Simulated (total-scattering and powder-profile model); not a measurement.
# AsNH₆O₄ on a powder diffractometer, simulated

AsNH₆O₄, tetragonal, space group I4̄2d (No. 122), a = 7.702 Å and c = 7.715 Å. The scan is simulated, not measured: kinematic lines for Cu Kα₁ and Kα₂ radiation, an instrument's peak width, crystallites of 25 nm and a microstrain of 0.1 %, a background and counting noise; each point is the mean of four steps.

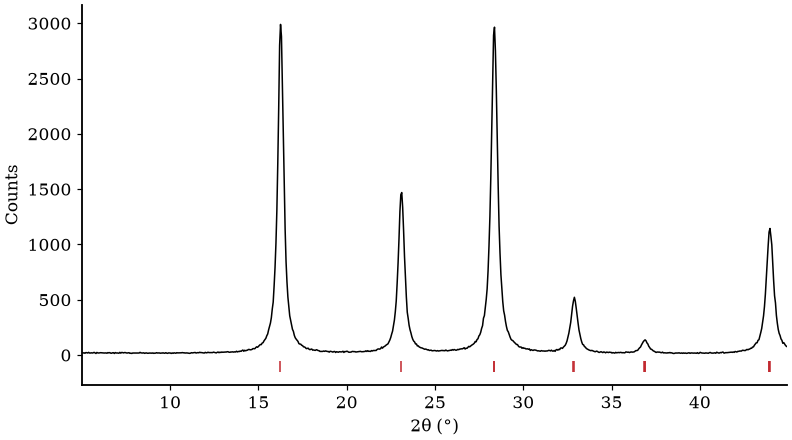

The ticks mark the lines that reach 0.4 % of the strongest. Of the nine that reach 3 % of the strongest, five form maxima of their own and four merge with neighbours. The highest peak, at 16.26°, is (101) with d = 5.451 Å. Kα₂ sets a second peak of half the height beside each line, 0.11° higher for (321) at 43.9°, where a line is 0.46° wide, so that the two merge.
